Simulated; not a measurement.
# Formation energy of N_O in ZrO₂

N on an O site (N_O) in ZrO₂ (Pca2₁), in a supercell of 96 atoms, by r²SCAN, at geometries from PBEsol. Formation energies are given with chemical potentials of the pure elements. For O that is the O-rich limit. Other conditions shift all charge states alike, by an amount that depends on the compounds of N too. The solid line is the lowest formation energy, dotted lines continue each charge state, and the slope is the charge.

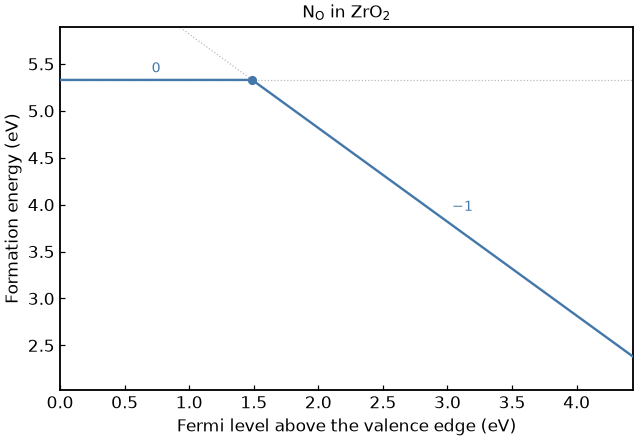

## Read from the plot

1. Which charge state is the lowest with the Fermi level 3.6 eV above the valence edge, and what does the defect cost there?
2. Where is the level ε(0/−1)?
3. Does it act as a donor or an acceptor when the Fermi level is in the middle of the gap?

## Answers

1. −1, at 3.22 eV.
2. 1.49 eV above the valence edge, which is 2.95 eV below the conduction edge.
3. As an acceptor: it is negatively charged.

Charge states from 0 to −1 were run. The corrections for finite cell size reach 0.07 eV. The gap is 4.44 eV in r²SCAN, as a rule still less than the measured one. The chemical potential of N is that of the pure element; where a compound with the host's elements holds it more firmly, the true limit is lower, which raises all these energies alike and leaves the levels alone. The host's structure is taken as given; whether ZrO₂ has it at room conditions isn't tested.

Unless a measurement is named, the values are calculated.

Measured cost of this study's runs, whether or not they are used above, all on 8 threads of Arm Neoverse V2, shared host:

| run | level | formula | atoms | charge | k-mesh | cutoff | wall time |
| --- | --- | --- | --- | --- | --- | --- | --- |
| SCF | r2SCAN | Zr32NO63 | 96 | -1 | 1×1×1 | 500 eV | 42 s |
| SCF | r2SCAN, spin-polarised | Zr32NO63 | 96 | 0 | 1×1×1 | 500 eV | 1.8 min |
| SCF | r2SCAN | ZrO2 | 48 | 0 | 2×1×1 | 500 eV | 20 s |
| SCF and bands | r2SCAN | ZrO2 | 12 | 0 | 5×6×6 | 500 eV | 65 s |
| place-levels (post-processing) | r2SCAN | Zr32NO63 | 96 | 0 | – | – | 0.16 s |

Each time is that of one step. Some steps read the files of earlier runs, which need not all be listed here.
